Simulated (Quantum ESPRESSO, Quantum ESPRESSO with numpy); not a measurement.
# TlCl: polar coupling, polarons and model mobilities

Wanted: Fröhlich constants, polaron energies and a first estimate of mobilities in TlCl. The cell was relaxed beforehand at this level; its volume lies 11.0 % under that of the starting entry.

Calculated with Quantum ESPRESSO 7.5; DFT LDA, scalar-relativistic, plane waves, PseudoDojo norm-conserving pseudopotentials.

## 1. The structure

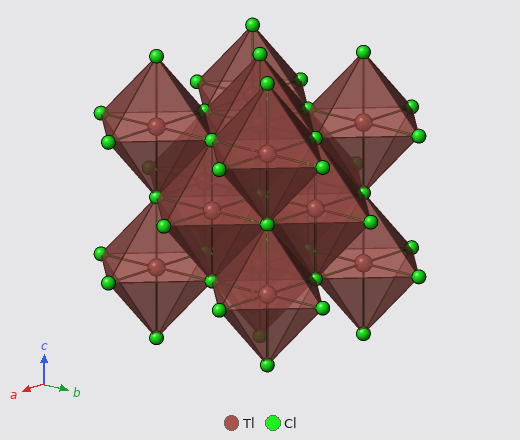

The starting structure, seen from a free direction (thallium brown, chlorine green). This picture shows the conventional cell, with its axes. Some periodic images of atoms are drawn too.

## 2. Ground state

The self-consistent density of the unstrained cell, on which its band runs build.

scf.in reads:

```
 &control
    calculation='scf',
    prefix='x',
    outdir='./tmp',
    pseudo_dir='./pseudo',
    tprnfor=.true.,
    tstress=.true.,
 /
 &system
    ibrav=0,
    nat=2,
    ntyp=2,
    ecutwfc=62.0,
    occupations='fixed',
    nbnd=12,
 /
 &electrons
    conv_thr=1.0d-12,
    mixing_beta=0.7,
    electron_maxstep=100,
 /
ATOMIC_SPECIES
 Tl    204.3800  Tl.upf
 Cl     35.4500  Cl.upf
CELL_PARAMETERS angstrom
     0.000000000    3.096905610    3.096905610
     3.096905610    0.000000000    3.096905610
     3.096905610    3.096905610    0.000000000
ATOMIC_POSITIONS crystal
 Tl     0.000000000   0.000000000   0.000000000
 Cl     0.500000000   0.500000000   0.500000000
K_POINTS automatic
 6 6 6 0 0 0
```

On the command line:

```
OMP_NUM_THREADS=1 mpirun -n 4 pw.x -nk 4 -in scf.in > scf.out
```

Output:

```text
Program PWSCF v.7.5

     This program is part of the open-source Quantum ESPRESSO suite
     for quantum simulation of materials; please cite
         "P. Giannozzi et al., J. Phys.:Condens. Matter 21 395502 (2009);
         "P. Giannozzi et al., J. Phys.:Condens. Matter 29 465901 (2017);
         "P. Giannozzi et al., J. Chem. Phys. 152 154105 (2020);
     in publications or presentations arising from this work. More details at

     Message from routine setup:
[...]
Total force =     0.000000     Total SCF correction =     0.000000

     Computing stress (Cartesian axis) and pressure

          total   stress  (Ry/bohr**3)                   (kbar)     P=       -0.16
  -0.00000106  -0.00000000  -0.00000000           -0.16       -0.00       -0.00
  -0.00000000  -0.00000106   0.00000000           -0.00       -0.16        0.00
  -0.00000000  -0.00000000  -0.00000106           -0.00       -0.00       -0.16

     Writing all to output data dir ./tmp/x.save/ :
     XML data file, charge density, pseudopotentials, collected wavefunctions

   JOB DONE.
[key lines of the parts left out:]
!    total energy              =    -154.27936546 Ry
convergence has been achieved in  11 iterations
```

Wall time 4.1 s (4 MPI ranks of Arm Neoverse V2, shared host); peak memory 0.08 GiB; 16 s of CPU time.

Numbers from this step:

```yaml
free_energy: -2099.0777 eV
energy_per_atom: -1049.5389 eV
volume_per_atom: 29.70 Å³
pressure: -0.016 GPa
gap_on_the_ground_state_mesh: 1.730 eV
```

At this level the gap is 1.73 eV on the k-mesh of the self-consistent run, which can miss the band edges.

## 3. Effective masses

The curvature is taken from levels at small steps around each extremum, in 13 directions and at two step lengths.

bands.in reads:

```
 &control
  verbosity = 'high'
    calculation='bands',
    prefix='x',
    outdir='./tmp',
    pseudo_dir='./pseudo',
 /
 &system
  nbnd = 18
    ibrav=0,
    nat=2,
    ntyp=2,
    ecutwfc=62.0,
    occupations='fixed',
 /
 &electrons
  diago_full_acc = .true.
  diago_thr_init = 1.0d-9
    conv_thr=1.0d-12,
    mixing_beta=0.7,
    electron_maxstep=100,
 /
ATOMIC_SPECIES
 Tl    204.3800  Tl.upf
 Cl     35.4500  Cl.upf
CELL_PARAMETERS angstrom
     0.000000000    3.096905610    3.096905610
     3.096905610    0.000000000    3.096905610
     3.096905610    3.096905610    0.000000000
ATOMIC_POSITIONS crystal
 Tl     0.000000000   0.000000000   0.000000000
 Cl     0.500000000   0.500000000   0.500000000
K_POINTS crystal
 106
   0.000000000  0.000000000 -0.500000000 1
   0.000000000  0.019715513 -0.480284487 1
   0.019715513  0.000000000 -0.480284487 1
   0.019715513  0.019715513 -0.500000000 1
   0.013940973  0.013940973 -0.472118053 1
  -0.013940973  0.013940973 -0.500000000 1
   0.013940973  0.027881947 -0.486059027 1
  -0.013940973  0.000000000 -0.486059027 1
      [... 98 more points cut here ...]
```

On the command line:

```
OMP_NUM_THREADS=1 mpirun -n 4 pw.x -nk 4 -in bands.in > bands.out
```

Output:

```text
[banner, memory and clock lines left out]
Program PWSCF v.7.5

     Atomic positions and unit cell read from directory:
     ./tmp/x.save/

     Message from routine setup:
     using ibrav=0 with symmetry is DISCOURAGED, use correct ibrav instead

     G-vector sticks info

     bravais-lattice index     =            0
     lattice parameter (alat)  =       8.2764  a.u.
     unit-cell volume          =     400.8764 (a.u.)^3
     number of atoms/cell      =            2
     number of atomic types    =            2
     number of electrons       =        20.00
[...]
-9.1406  -4.9311  -4.9302  -4.8859  -4.8029  -4.8026  -0.7614   2.9125
[...]
16.5231  18.2714

          k =-0.3536-0.3257 0.3536 (  3305 PWs)   bands (ev):

[...]
16.5231  18.2714

          k =-0.3536-0.3536 0.3814 (  3305 PWs)   bands (ev):

[...]
16.5231  18.2714

     [... levels at further points cut ...]
          k =-0.3214-0.3857 0.3214 (  3299 PWs)   bands (ev):

    -9.1410  -4.9290  -4.9272  -4.8848  -4.8032  -4.8024  -0.7473   2.8811
     2.9049   5.0557   6.9271   9.4704   9.4828  14.3044  16.3084  16.5258
    16.5278  18.2519

     XML data file, pseudopotentials, collected wavefunctions
```

The job ended after 18 s (4 MPI ranks; peak memory 0.08 GiB; 72 s of CPU time).

This step gave:

```
gap                             : 1.730 eV
least direct gap at the extrema : 1.730 eV
```

Principal masses from central differences at 0.008 and 0.03 1/Å; none where several bands meet, where no mass tensor could be fitted or where the gap at the point is too small for a parabola; 0.04 and 0.08 1/Å away from Γ, extrapolated to zero step, since the plane-wave count jumps with k. Band extrema:

```
      band  point  k1  k2    k3  valleys in the zone  degeneracy  E - E_VBM (eV)  direct gap there (eV)  m1 (m_e)  m2 (m_e)  m3 (m_e)  DOS mass of one valley (m_e)  conductivity mass (m_e)  non-parabolicity (1/eV)
conduction      L   0   0  -0.5                    4           1            1.73                   1.73     0.228     0.334     0.334                         0.294                    0.289                        -
   valence      L   0   0  -0.5                    4           1               0                   1.73     0.302     0.372     0.372                         0.347                    0.345                        -
```

The refined gap is 1.730 eV, within a few meV of the value on the ground-state mesh. Spin–orbit coupling is left out, and with these heavy atoms it can move the edges and change the masses.

## 4. Deformation potentials

Levels of different cells share no zero. Differences between bands need none; single edges are taken against the potential at the nuclei.

This step: DFT LDA, scalar-relativistic, plane waves, PseudoDojo norm-conserving pseudopotentials (Quantum ESPRESSO with numpy post-processing).

Numbers from this step:

* bulk modulus: 29.6 GPa
* conduction volume potential: -0.037 eV, from the electrostatic potential at the nuclei
* valence volume potential: -4.366 eV, from the electrostatic potential at the nuclei
* C11: 66.8 GPa
* C12: 10.8 GPa
* C44: 2.8 GPa
* Ξu of the L valleys: 3.938 eV, Herring-Vogt Xi_u of that conduction valley
* effective acoustic potentials: 2.98 eV, electrons, as the scattering model takes them: the volume part, with a shear part where a uniaxial potential or b and d were obtained; below cubic symmetry the r.m.s. over the strain directions that were run, each counted once
* volume deformation potential of the gap: 4.329 eV, dE_gap/dlnV
* pressure coefficient of the gap: -146.4 meV/GPa

Central differences at +-0.01; hydro per unit volume strain; trig: xy = yz = xz; mean over a degenerate set; potential at the nuclei: smooth potential under a Gaussian of 0.2 Å, mean over atoms; neither reference gives absolute potentials. Deformation, by row:

```
strain        band  point  kx (Å⁻¹)  ky (Å⁻¹)  kz (Å⁻¹)  dE/d(strain), from the electrostatic potential at the nuclei (eV)  the same from the deepest semicore band (eV)  lowest branch less the mean (eV)  highest branch less the mean (eV)
 hydro  conduction      L     0.507    -0.507     0.507                                                             -0.037                                             -                                 -                                  -
 hydro     valence      L     0.507    -0.507     0.507                                                             -4.366                                             -                                 -                                  -
    zz  conduction      L     0.507    -0.507     0.507                                                             -0.034                                             -                                 -                                  -
    zz     valence      L     0.507    -0.507     0.507                                                             -4.369                                             -                                 -                                  -
  trig  conduction      L     0.507    -0.507     0.507                                                             -2.636                                             -                                 -                                  -
  trig  conduction      L    -0.507    -0.507    -0.507                                                              7.865                                             -                                 -                                  -
  trig     valence      L     0.507    -0.507     0.507                                                             -1.436                                             -                                 -                                  -
  trig     valence      L    -0.507    -0.507    -0.507                                                              4.303                                             -                                 -                                  -
```

One per cent more volume, by uniform scaling, moves the gap of 1.73 eV by +43 meV.

## 5. Linear response at Γ

The response to fields and displacements at Γ gives ε∞, the Born charges and the optical modes.

This step: DFT LDA, scalar-relativistic, plane waves, PseudoDojo norm-conserving pseudopotentials (Quantum ESPRESSO 7.5).

ph.in reads:

```
phonons
 &inputph
    prefix='x',
    outdir='./tmp',
    fildyn='g.dyn',
    tr2_ph=1.0d-16,
    epsil=.true.,
 /
0.000000000 0.000000000 0.000000000
```

scf.in is that of step 2.

On the command line:

```
OMP_NUM_THREADS=1 mpirun -n 4 ph.x -nk 4 -in ph.in > ph.out
```

Output:

```text
[banner, memory and clock lines left out]
Program PHONON v.7.5

     ./tmp/x.save/

     IMPORTANT: XC functional enforced from input :
     Exchange-correlation= PW
                           (   1   4   0   0   0   0   0)
     Any further DFT definition will be discarded
     Please, verify this is what you really want

     G-vector sticks info

     Reading collected, re-writing distributed wavefunctions in ./tmp/

     Number and degeneracy of irreps per q-point
       N         xq(1)         xq(2)         xq(3)   N irreps
[...]
freq (    1) =       0.110389 [THz] =       3.682178 [cm-1]
     freq (    2) =       0.110389 [THz] =       3.682178 [cm-1]
     freq (    3) =       0.110389 [THz] =       3.682178 [cm-1]
     freq (    4) =       2.706661 [THz] =      90.284486 [cm-1]
     freq (    5) =       2.706661 [THz] =      90.284486 [cm-1]
     freq (    6) =       2.706661 [THz] =      90.284486 [cm-1]
 **************************************************************************

     Mode symmetry, O_h (m-3m)  point group:

     freq (   1-   3) =          3.7  [cm-1]   --> T_1u G_15  G_4- I
     freq (   4-   6) =         90.3  [cm-1]   --> T_1u G_15  G_4- I
```

The job ended after 71 s (4 MPI ranks; peak memory 0.24 GiB).

This step gave:

- Γ frequencies: 3.68, 3.68, 3.68, 90.28, 90.28, 90.28 cm⁻¹ (negative: imaginary), no sum rule, no LO-TO term
- Γ symmetry: T_1u G_15 G_4- I, T_1u G_15 G_4- I, T_1u G_15 G_4- I, T_1u G_15 G_4- I, T_1u G_15 G_4- I, T_1u G_15 G_4- I

ε∞:

```
5.28 0.00 0.00
0.00 5.28 0.00
0.00 0.00 5.28
```

Born charge (rows field, columns displacement), before the sum rule (e), principal values of the symmetric part by kind of site:

```
atom  atoms with these values    low  middle   high   mean
 Tl1                        1   1.90    1.90   1.90   1.90
 Cl2                        1  -1.91   -1.91  -1.91  -1.91
```

In full for Tl1:

```
1.90 0.00 0.00
0.00 1.90 0.00
0.00 0.00 1.90
```

Normalised displacements of the dynamical-matrix file; no sum rule. The modes at Γ (shares of kinetic energy by element, %):

```
mode  frequency (cm⁻¹)          symmetry  Tl %  Cl %
   1               3.7  T_1u G_15 G_4- I    85    15
   2               3.7  T_1u G_15 G_4- I    85    15
   3               3.7  T_1u G_15 G_4- I    85    15
   4              90.3  T_1u G_15 G_4- I    15    85
   5              90.3  T_1u G_15 G_4- I    15    85
   6              90.3  T_1u G_15 G_4- I    15    85
```

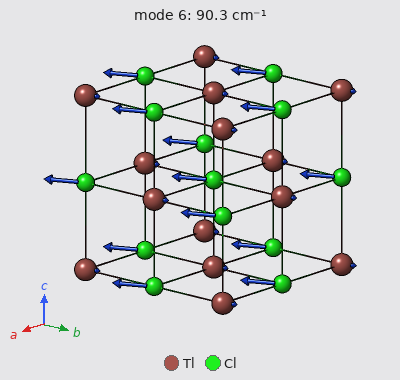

Displacement patterns of mode 6 at Γ; arrows are exaggerated. Some periodic images of atoms are drawn too.

## 6. dynmat.x

The dynamical matrix is diagonalised with the sum rule, and the modes' dipoles give the ionic part of the static constant.

dynmat.in reads:

```
 &input
    fildyn='g.dyn',
    asr='simple',
    fileig='dynmat.eig',
    lperm=.true.,
 /
```

On the command line:

```
dynmat.x -in dynmat.in > dynmat.out
```

Output:

```text
[banner, memory and clock lines left out]
Program DYNMAT v.7.5

     Reading Dynamical Matrix from file g.dyn
     ...Force constants read
     ...epsilon and Z* read
     A direction for q was not specified:TO-LO splitting will be absent

     Polarizability (A^3 units)
     multiply by 0.411926 for Clausius-Mossotti correction
        20.245927   -0.000000   -0.000000
        -0.000000   20.245927   -0.000000
        -0.000000   -0.000000   20.245927

     IR activities are in (D/A)^2/amu units

# mode   [cm-1]    [THz]      IR
    1     -0.00   -0.0000    0.0000
    2     -0.00   -0.0000    0.0000
    3     -0.00   -0.0000    0.0000
    4     90.06    2.6999    2.7650
    5     90.06    2.6999    2.7650
    6     90.06    2.6999    2.7650

Electronic dielectric permittivity tensor (relative, adimensional)
[...]
... with zone-center polar mode contributions
[...]
0.000000   17.522496    0.000000
         0.000000    0.000000   17.522496
```

It took 0.46 s on 1 thread; peak memory 0.24 GiB.

Numbers from this step:

```yaml
frequencies: 0, 0, 0, 90.06, 90.06, 90.06 cm⁻¹
```

Unit eigenvectors of the mass-weighted matrix after the sum rule; no LO-TO term. Modes at Γ, with each element's share of the kinetic energy:

```
mode  frequency (cm⁻¹)          symmetry  Tl %  Cl %
   1               0.0  T_1u G_15 G_4- I    85    15
   2               0.0  T_1u G_15 G_4- I    85    15
   3               0.0  T_1u G_15 G_4- I    85    15
   4              90.1  T_1u G_15 G_4- I    15    85
   5              90.1  T_1u G_15 G_4- I    15    85
   6              90.1  T_1u G_15 G_4- I    15    85
```

Each mode apart, no LO-TO term. Lines of the infrared spectrum (strongest = 100):

```
position (cm⁻¹)  lines merged             label  IR intensity, relative
             90             3  T_1u G_15 G_4- I                     100
```

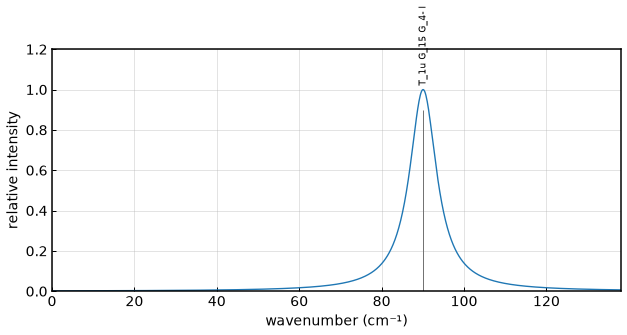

The infrared spectrum, broadened with Lorentzians of width 8 cm⁻¹; bars mark the lines.

ε₀ (ions relaxed, fixed cell):

```
17.52  0.00  0.00
 0.00 17.52  0.00
 0.00  0.00 17.52
```

## 7. Zone-centre modes with the field of longitudinal waves

dynmat.in reads:

```
 &input
    fildyn='g.dyn',
    asr='simple',
    fileig='dynmat.eig',
    q(1)=1.0,
    q(2)=0.0,
    q(3)=0.0,
 /
```

On the command line:

```
dynmat.x -in dynmat.in > dynmat.out
```

Output:

```text
[banner, memory and clock lines left out]
Program DYNMAT v.7.5

     Reading Dynamical Matrix from file g.dyn
     ...Force constants read
     ...epsilon and Z* read

     Polarizability (A^3 units)
     multiply by 0.411926 for Clausius-Mossotti correction
        20.245927   -0.000000   -0.000000
        -0.000000   20.245927   -0.000000
        -0.000000   -0.000000   20.245927

     IR activities are in (D/A)^2/amu units

# mode   [cm-1]    [THz]      IR
    1     -0.00   -0.0000    0.0000
    2     -0.00   -0.0000    0.0000
    3     -0.00   -0.0000    0.0000
    4     90.06    2.6999    2.7650
    5     90.06    2.6999    2.7650
    6    164.02    4.9172    2.7650
```

The job ended after 0.47 s (1 thread; peak memory 0.24 GiB).

Numbers from this step:

```yaml
frequencies: 0, 0, 0, 90.06, 90.06, 164.0 cm⁻¹
```

[end of part 1 of 2]

[Launcher and loader lines and one remark on files are left out of these logs.]

[Logs are printed without paths, hosts, clocks, repeated set-up lines and the standing remarks that a program may print on its own settings, such as how far it seeks lower states.]

[Hosts, paths, dates, database ids (printed as entryN), source tags and the programs' standing remarks are cut or masked in the printed files.]
